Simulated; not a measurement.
# F interstitial in ZnO: how the atoms around it move

An F interstitial in ZnO, a crystal with space group P6₃mc: neutral, in a supercell of 73 atoms whose total spin moment was set to 1 μB. The atoms were relaxed with r²SCAN.

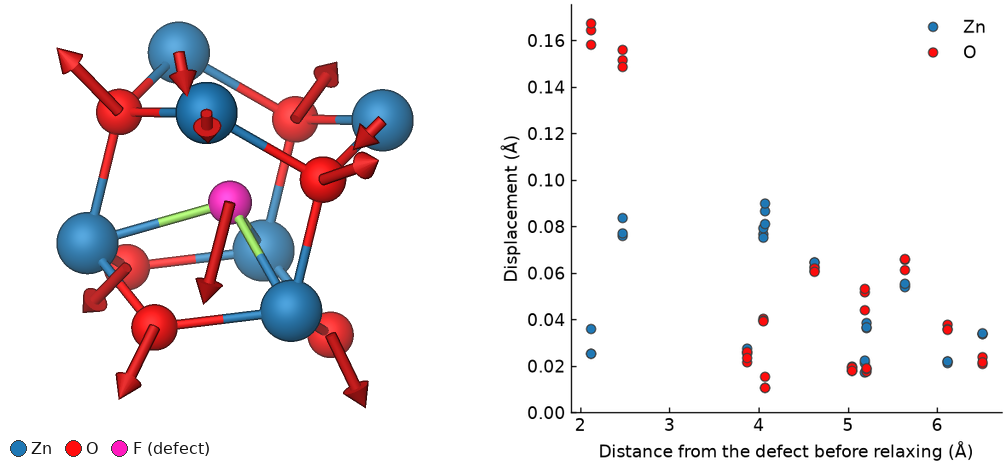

Left: the surroundings of the defect before relaxing, with arrows 8 times as long as the displacements. Right: how far each other atom moves.

The nearest neighbours of the F atom are three O and three Zn. Some of them move toward it and others away: O from 2.11 Å to 2.37–2.38 Å; Zn from 2.11 Å to 2.01–2.02 Å. Two O from farther out come as near as that, 2.49–2.50 Å away. F itself leaves the site's centre by 0.19 Å. The largest displacement of another atom is 0.17 Å; beyond 4.9 Å, half the shortest distance between a defect and its periodic image, no atom moves by more than 0.07 Å.

Measured cost: 10 min on 4 threads of Arm Neoverse V2, shared host (relaxation of atoms, r2SCAN, spin-polarised, Zn36O36F, 73 atoms, k-mesh 1×1×1, cutoff 500 eV).
